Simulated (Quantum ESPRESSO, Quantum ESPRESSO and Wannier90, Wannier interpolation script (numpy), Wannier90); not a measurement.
**Ir: Hall response at cheaper and tighter settings**

Aim: repeat the whole chain for Ir with tighter settings, and see what each step buys.

Method: PBE, plane waves, spinors with spin–orbit coupling; Wannier interpolation, in Quantum ESPRESSO and Wannier90.

The database entry behind the starting cell differs from later determinations by our own check (0.1 to 0.3 % short, probably kX units), so it need not match the best structure at ambient conditions.

## 1. Starting point

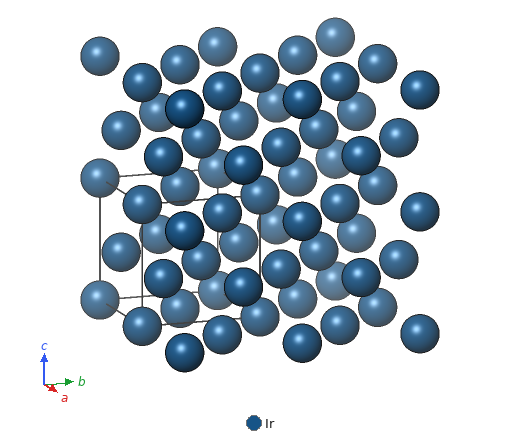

The cell as given, slightly off an axis (iridium blue). 2×2×2 cells are drawn. This picture shows the conventional cell, with its axes. Some periodic images of atoms are drawn too.

The cell is taken from the Crystallography Open Database. 

## 2. Self-consistent run, Quantum ESPRESSO

A spin Hall current needs spin–orbit coupling here, so the states are spinors from the start. The run fixes the density and the energy scale for the windows of the Wannier step.

The input, scf.in:

```
&control
  calculation = 'scf', prefix = 'w', outdir = './tmp', pseudo_dir = './pseudo'
/
&system
  ibrav = 0, nat = 1, ntyp = 1
  ecutwfc = 51
  occupations = 'smearing', smearing = 'fd', degauss = 0.003675
  nbnd = 29
  noncolin = .true., lspinorb = .true.
/
&electrons
  conv_thr = 1e-09, mixing_beta = 0.4, mixing_mode = 'plain', electron_maxstep = 100
/
CELL_PARAMETERS angstrom
 0.00000000 1.91560000 1.91560000
 1.91560000 0.00000000 1.91560000
 1.91560000 1.91560000 0.00000000
ATOMIC_SPECIES
 Ir 1.0 Ir.upf
ATOMIC_POSITIONS crystal
 Ir 0.00000000 0.00000000 0.00000000
K_POINTS automatic
 8 8 8 0 0 0
```

The run is started by

```console
$ OMP_NUM_THREADS=1 mpirun -n 4 pw.x -nk 4 -in scf.in > scf.out
```

Output:

```text
[excerpt: banner, timings and solver notes left out]
Program PWSCF v.7.5 starts
     bravais-lattice index     =            0
     lattice parameter (alat)  =       5.1194  a.u.
     unit-cell volume          =      94.8727 (a.u.)^3
     number of atoms/cell      =            1
     number of atomic types    =            1
     number of electrons       =        17.00
     number of Kohn-Sham states=           29
[...]
Called by electrons:
     Called by c_bands:
     Called by *egterg:
     Called by h_psi:
                                        0.00s GPU  (     274 calls)
     General routines
     Parallel routines
=------------------------------------------------------------------------------=
   JOB DONE.
=------------------------------------------------------------------------------=
=------------------------------------------------------------------------------=
   JOB DONE.
=------------------------------------------------------------------------------=
[key lines of the parts left out:]
!    total energy              =    -230.70502707 Ry
the Fermi energy is    26.1871 ev
convergence has been achieved in   7 iterations
```

Wall time 5 s (4 MPI ranks of Arm Neoverse V1, shared host).

This step gave:

```
Fermi energy : 26.19 eV
```

The run, held to time reversal, converged; its Fermi energy lies at 26.19 eV on this program's zero.

## 3. States on the Wannier mesh

This interface needs every point of a uniform mesh, without symmetry, and many empty states for the outer window.

The input, nscf.in:

```
&control
  calculation = 'nscf', prefix = 'w', outdir = './tmp', pseudo_dir = './pseudo', verbosity = 'low'
/
&system
  ibrav = 0, nat = 1, ntyp = 1
  ecutwfc = 51
  occupations = 'smearing', smearing = 'fd', degauss = 0.003675
  nbnd = 46
  noncolin = .true., lspinorb = .true.
  nosym = .true., noinv = .true.
/
&electrons
  conv_thr = 1e-09, mixing_beta = 0.4, mixing_mode = 'plain', electron_maxstep = 100, diago_full_acc = .true.
/
CELL_PARAMETERS angstrom
 0.00000000 1.91560000 1.91560000
 1.91560000 0.00000000 1.91560000
 1.91560000 1.91560000 0.00000000
ATOMIC_SPECIES
 Ir 1.0 Ir.upf
ATOMIC_POSITIONS crystal
 Ir 0.00000000 0.00000000 0.00000000
K_POINTS crystal
125
 0.0000000000 0.0000000000 0.0000000000 0.00800000
 0.0000000000 0.0000000000 0.2000000000 0.00800000
 0.0000000000 0.0000000000 0.4000000000 0.00800000
 ... (the rest of the uniform mesh)
```

The run is started by

```console
$ OMP_NUM_THREADS=1 mpirun -n 4 pw.x -nk 4 -in nscf.in > nscf.out
```

Output:

```text
[excerpt: banner, timings and solver notes left out]
[banner, memory and clock lines left out]
     bravais-lattice index     =            0
     lattice parameter (alat)  =       5.1194  a.u.
     unit-cell volume          =      94.8727 (a.u.)^3
     number of atoms/cell      =            1
     number of atomic types    =            1
     number of electrons       =        17.00
     number of Kohn-Sham states=           46
     kinetic-energy cutoff     =      51.0000  Ry
     charge density cutoff     =     204.0000  Ry
[...]
Dense  grid:     4645 G-vectors     FFT dimensions: (  24,  24,  24)
     The potential is recalculated from file :
     ./tmp/w.save/charge-density
     Starting wfcs are   20 randomized atomic wfcs +   26 random wfcs
     Band Structure Calculation
     End of band structure calculation
     Number of k-points >= 100: set verbosity='high' to print the bands.
     the Fermi energy is    26.5266 ev
     (compare with:    26.1871 eV, computed in scf)
     XML data file, pseudopotentials, collected wavefunctions
                                        0.00s GPU  (    1342 calls)
                                        0.00s GPU  (    1342 calls)
```

Elapsed: 36 s, on 4 MPI ranks; 2.4 min of CPU time.

## 4. The interface to Wannier90

Overlaps between neighbouring points give spreads and the position operator; the spin matrices serve the spin current.

The input, pw2wan.in:

```
&inputpp
  outdir = './tmp', prefix = 'w', seedname = 'w'
  write_mmn = .true., write_amn = .true., write_spn = .true., spn_formatted = .true.
/
```

The run is started by

```console
$ OMP_NUM_THREADS=1 mpirun -n 4 pw2wannier90.x -in pw2wan.in > pw2wannier90.out
```

Output:

```text
[excerpt: banner, timings and solver notes left out]
[banner, memory and clock lines left out]
     Reading nscf_save data
     ./tmp/w.save/
     IMPORTANT: XC functional enforced from input :
     Exchange-correlation= PBE
                           (   1   4   3   4   0   0   0)
     Any further DFT definition will be discarded
     Please, verify this is what you really want
     Reading collected, re-writing distributed wavefunctions
      Spin CASE ( non-collinear )
  Wannier mode is: standalone
  -----------------
  *** Reading nnkp
  -----------------
[...]
0.000000    0.000000    0.000000  1  1  1    1.000000
[... cut ...]
  *** Compute  A projections
  Number of local k points =      125
  AMN calculated
  ---------------
  *** Compute  M
  ---------------
  Number of local k points =      125
  MMN calculated
  ------------------
  *** Compute  Spin
  ------------------
  Number of local k points =      125
  SPIN calculated
  *** Orbital terms are not computed
  *** SHC terms are not computed
  ----------------
  *** Write bands
  ----------------
  *** Plot info is not printed
  *** Parity info is not printed
  ------------
  *** Stop pp
  ------------
     Internal routines:
     Internal routines:
```

It took 8.3 s on 4 MPI ranks.

## 5. Wannier90

The subspace is chosen for smoothness across the zone with the frozen states kept; with no localisation steps the functions are the projections of the trial orbitals on that subspace.

The input, w.win:

```
num_wann = 18
num_bands = 38
exclude_bands = 1-8
dis_win_max = 69.41
dis_froz_max = 28.19
dis_num_iter = 40
dis_conv_tol = 1e-7
dis_mix_ratio = 0.8
num_iter = 0
conv_tol = 1e-6
conv_window = 4
num_print_cycles = 50
guiding_centres = true
spinors = true
spn_formatted = true
write_u_matrices = true
begin projections
f=0.000000,0.000000,0.000000:s;p;d
end projections
begin unit_cell_cart
ang
 0.00000000 1.91560000 1.91560000
 1.91560000 0.00000000 1.91560000
 1.91560000 1.91560000 0.00000000
end unit_cell_cart
begin atoms_frac
Ir 0.00000000 0.00000000 0.00000000
end atoms_frac
mp_grid = 5 5 5
begin kpoints
 0.0000000000 0.0000000000 0.0000000000
 0.0000000000 0.0000000000 0.2000000000
 0.0000000000 0.0000000000 0.4000000000
 ... (the rest of the uniform mesh)
end kpoints
```

The run is started by

```console
$ OMP_NUM_THREADS=1 mpirun -n 4 wannier90.x w > wannier90.out
```

Output:

```text
[excerpt: banners, tables of k-points and intermediate centres left out]
                                    SYSTEM
                                    ------
                              Lattice Vectors (Ang)
                    a_1     0.000000   1.915600   1.915600
                    a_2     1.915600   0.000000   1.915600
                    a_3     1.915600   1.915600   0.000000
                   Unit Cell Volume:      14.05868  (Ang^3)
                        Reciprocal-Space Vectors (Ang^-1)
                    b_1    -1.640005   1.640005   1.640005
[...]
 All done: wannier90 exiting
```

This step gave:

```
gauge-invariant spread : 14.10 Å²
diagonal spread        : 0.003444 Å²
off-diagonal spread    : 10.01 Å²
total spread           : 24.12 Å²
```

Interpolated by postw90 (geninterp) along a path through the zone, the model misses the run's bands near the Fermi energy by 34 meV r.m.s. (205 meV at most).

## 6. Sums over the zone

Now the model is summed over the zone. Several meshes show the convergence; the finer ones use the symmetry of the state to skip equivalent points.

A script takes Wannier90's subspace and gauge as they are, with no iterations of its own, and reads the exact spin matrices. Pairs of states closer than 0.02 eV are damped in the spin and orbital sums (the key broadening serves the optics alone). Meshes are rounded to multiples of the Wannier mesh, and the results are averaged over the point group, which imposes its zeros and equalities. The key l_leaves_out drops the listed p shells from the orbital operator. 

The input, berry.in:

```
seed = w
model = wannier90
reduce_mesh = true
fermi_energy = 26.18715
temperature = 100
threads = 4
electrons = 9
meshes = 45 45 45  95 95 95  140 140 140
outer_window = 14.76 69.41
frozen_window = 14.76 28.19
l_leaves_out = 2  # p shells of the metals
broadening = 0.2
```

The run is started by

```console
$ python berry.py berry.in
```

Output:

```text
Wannier interpolation of Berry-phase quantities

 bands 38, functions 18, k-points 125 (5 5 5), neighbours 8
 states in the outer window: 32 to 36; frozen: 10 to 12
 subspace: Omega_I = 14.1040 A^2 [...]; least singular value of the projections 8.98e-02; [...]; share on the trial orbitals 0.9906
 total spread 24.1204 A^2
   n      centre (A)                     spread (A^2)
   1    0.0000    0.0000    0.0000     1.8149
   2    0.0000    0.0000    0.0000     1.8149
   3    0.0000    0.0000    0.0000     2.0098
   4    0.0000    0.0000    0.0000     2.0098
   5    0.0000    0.0000    0.0000     2.0100
   6    0.0000    0.0000    0.0000     2.0100
[...]
sums are averaged over 96 operations of the point group (48 with time reversal)
 Fermi level of the model for 9 electrons at 100 K: 26.1732 eV (-14 meV from the typed one)
 model ready after 3 s

 anomalous Hall conductivity at the Fermi level (S/cm)
   mesh            T = 0: yz          zx          xy    |  T: yz          zx          xy       seconds   points summed
   45   45   45          0.0         0.0         0.0  |         0.0         0.0         0.0      12.6     91125
   95   95   95          0.0         0.0         0.0  |         0.0         0.0         0.0       4.1     27500
  140  140  140          0.0         0.0         0.0  |         0.0         0.0         0.0      11.2     78000
 mesh 45 45 45: spin Hall z:xy x:yz y:zx     227.6     227.6     227.6; orbital    3657.0    3657.0    3657.0; Nernst   0.000   0.000   0.000
 mesh 95 95 95: spin Hall z:xy x:yz y:zx     221.9     221.9     221.9; orbital    3657.1    3657.1    3657.1; Nernst   0.000   0.000   0.000
 mesh 140 140 140: spin Hall z:xy x:yz y:zx     233.9     233.9     233.9; orbital    3654.7    3654.7    3654.7; Nernst   0.000   0.000   0.000
 largest part removed by the averaging on the shifted mesh 45 45 45 (noise of model and mesh): ahc 0, shc 13, ohc 12

 at the Fermi level, T = 100 K: states below 9.002, density of states 0.927 /eV a cell
[...]
plasma energies xx yy zz (eV):   10.559   10.559   10.559
[...]
spin Hall conductivity ((hbar/e) S/cm); rows current, columns field
   x         0.0        0.0        0.0
             0.0        0.0      233.9
             0.0     -233.9        0.0
   y         0.0        0.0     -233.9
             0.0        0.0        0.0
           233.9        0.0        0.0
   z         0.0      233.9        0.0
          -233.9        0.0        0.0
             0.0        0.0        0.0
 orbital (atom-centred) Hall conductivity ((hbar/e) S/cm); rows current, columns field
   x         0.0        0.0        0.0
             0.0        0.0     3654.7
             0.0    -3654.7        0.0
   y         0.0        0.0    -3654.7
             0.0        0.0        0.0
          3654.7        0.0        0.0
   z         0.0     3654.7        0.0
         -3654.7        0.0        0.0
             0.0        0.0        0.0
[...]
done after 31 s
```

The job ended after 31 s (4 threads; peak memory 0.19 GiB).

The model follows the run's bands within 1.5 eV of the Fermi energy to 34 meV r.m.s. and 205 meV at worst, inside the 50 and 400 meV that were set as limits.

On the meshes from coarse to fine the spin Hall component z:xy at 100 K reads 228, 222 and 234 (hbar/e) S/cm. The last step changes it by about 5 %.

T = 100 K, mesh [140, 140, 140]. Table of spin Hall conductivity, z:xy = x:yz = y:zx by shift of the Fermi energy, zero at the neutral filling:

```tsv
shift of the Fermi energy (eV)	spin Hall conductivity, z:xy = x:yz = y:zx ((hbar/e) S/cm)
-1.50	-520
-1.25	-685
-1.00	-507
-0.75	-324
-0.50	-173
-0.25	3.1
0.00	234
0.25	566
0.50	934
0.75	1488
1.00	2043
1.25	1871
1.50	1542
```

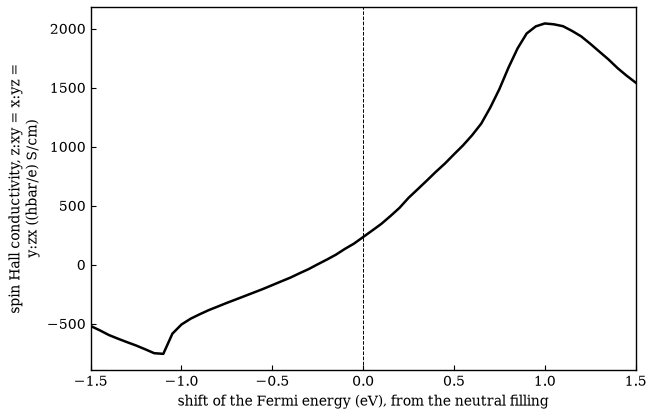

Spin Hall conductivity, z:xy = x:yz = y:zx, plotted against shift of the Fermi energy.

## 7. SCF on spinors, Quantum ESPRESSO

The chain is run anew with the cutoff, the self-consistent mesh, the Wannier mesh and the top of the frozen window raised together, so their effects aren't told apart.

Edit scf.in of step 2 so:

```diff
@@ -5,3 +5,3 @@
   ibrav = 0, nat = 1, ntyp = 1
-  ecutwfc = 51
+  ecutwfc = 58
   occupations = 'smearing', smearing = 'fd', degauss = 0.003675
@@ -22,2 +22,2 @@
 K_POINTS automatic
- 8 8 8 0 0 0
+ 9 9 9 0 0 0
```

The run is started by

```console
$ OMP_NUM_THREADS=1 mpirun -n 4 pw.x -nk 4 -in scf.in > scf.out
```

Output:

```text
[excerpt: banner, timings and solver notes left out]
[banner, memory and clock lines left out]
     bravais-lattice index     =            0
     lattice parameter (alat)  =       5.1194  a.u.
     unit-cell volume          =      94.8727 (a.u.)^3
     number of atoms/cell      =            1
     number of atomic types    =            1
     number of electrons       =        17.00
     number of Kohn-Sham states=           29
[...]
The total energy is F=E-TS. E is the sum of the following terms:
     one-electron contribution =     -32.81214012 Ry
     hartree contribution      =      28.99236144 Ry
     xc contribution           =     -43.87993797 Ry
     ewald contribution        =    -183.01657649 Ry
     convergence has been achieved in   7 iterations
     XML data file, charge density, pseudopotentials, collected wavefunctions
                                        0.00s GPU  (     298 calls)
                                        0.00s GPU  (     298 calls)
[key lines of the parts left out:]
!    total energy              =    -230.71653720 Ry
the Fermi energy is    26.1486 ev
```

Elapsed: 5.8 s, on 4 MPI ranks; 23 s of CPU time.

Numbers from this step:

| Property | Result |
| --- | --- |
| Fermi energy | 26.15 eV |

The run, held to time reversal, converged; its Fermi energy lies at 26.15 eV on this program's zero.

Against the run before, the free energy moves by -157 meV an atom.

## 8. Wannier90

Wannier90 is run for this member, with no localisation steps.

Edit w.win of step 5 so:

```diff
@@ -4,3 +4,3 @@
 dis_win_max = 69.41
-dis_froz_max = 28.19
+dis_froz_max = 29.15
 dis_num_iter = 40
@@ -28,7 +28,7 @@
 end atoms_frac
-mp_grid = 5 5 5
+mp_grid = 6 6 6
 begin kpoints
  0.0000000000 0.0000000000 0.0000000000
- 0.0000000000 0.0000000000 0.2000000000
- 0.0000000000 0.0000000000 0.4000000000
+ 0.0000000000 0.0000000000 0.1666666667
+ 0.0000000000 0.0000000000 0.3333333333
  ... (the rest of the uniform mesh)
```

The run is started by

```console
$ OMP_NUM_THREADS=1 mpirun -n 4 wannier90.x w > wannier90.out
```

Output:

```text
[excerpt: banners, tables of k-points and intermediate centres left out]
                                    SYSTEM
                                    ------
                              Lattice Vectors (Ang)
                    a_1     0.000000   1.915600   1.915600
                    a_2     1.915600   0.000000   1.915600
                    a_3     1.915600   1.915600   0.000000
                   Unit Cell Volume:      14.05868  (Ang^3)
                        Reciprocal-Space Vectors (Ang^-1)
                    b_1    -1.640005   1.640005   1.640005
[...]
 All done: wannier90 exiting
```

Wannier90's subspace iteration was stopped at its cap, which is common practice; the check of the interpolation is the first test of the model.

Numbers from this step:

| Property | Result |
| --- | --- |
| gauge-invariant spread | 14.66 Å² |
| diagonal spread | 0.003068 Å² |
| off-diagonal spread | 10.55 Å² |
| total spread | 25.21 Å² |

Interpolated by postw90 (geninterp) along a path through the zone, the model misses the run's bands near the Fermi energy by 13 meV r.m.s. (96 meV at most).

(Part 1 of 2 ends here.)

[Logs and program files are shortened in this print: banners, set-up blocks, solver, clock and traceback lines can be left out without a mark of their own.]

[Logs are printed without paths, hosts, clocks, repeated set-up lines and the standing remarks that a program may print on its own settings, such as how far it seeks lower states.]

[Hosts, paths, dates, database ids (printed as entryN), source tags and the programs' standing remarks are cut or masked in the printed files.]

[Where a cell is said to come from a database of computed structures, the database is the Materials Project.]

[Lattice constants of own cells that a recipe calls measured were typed without a cited source.]
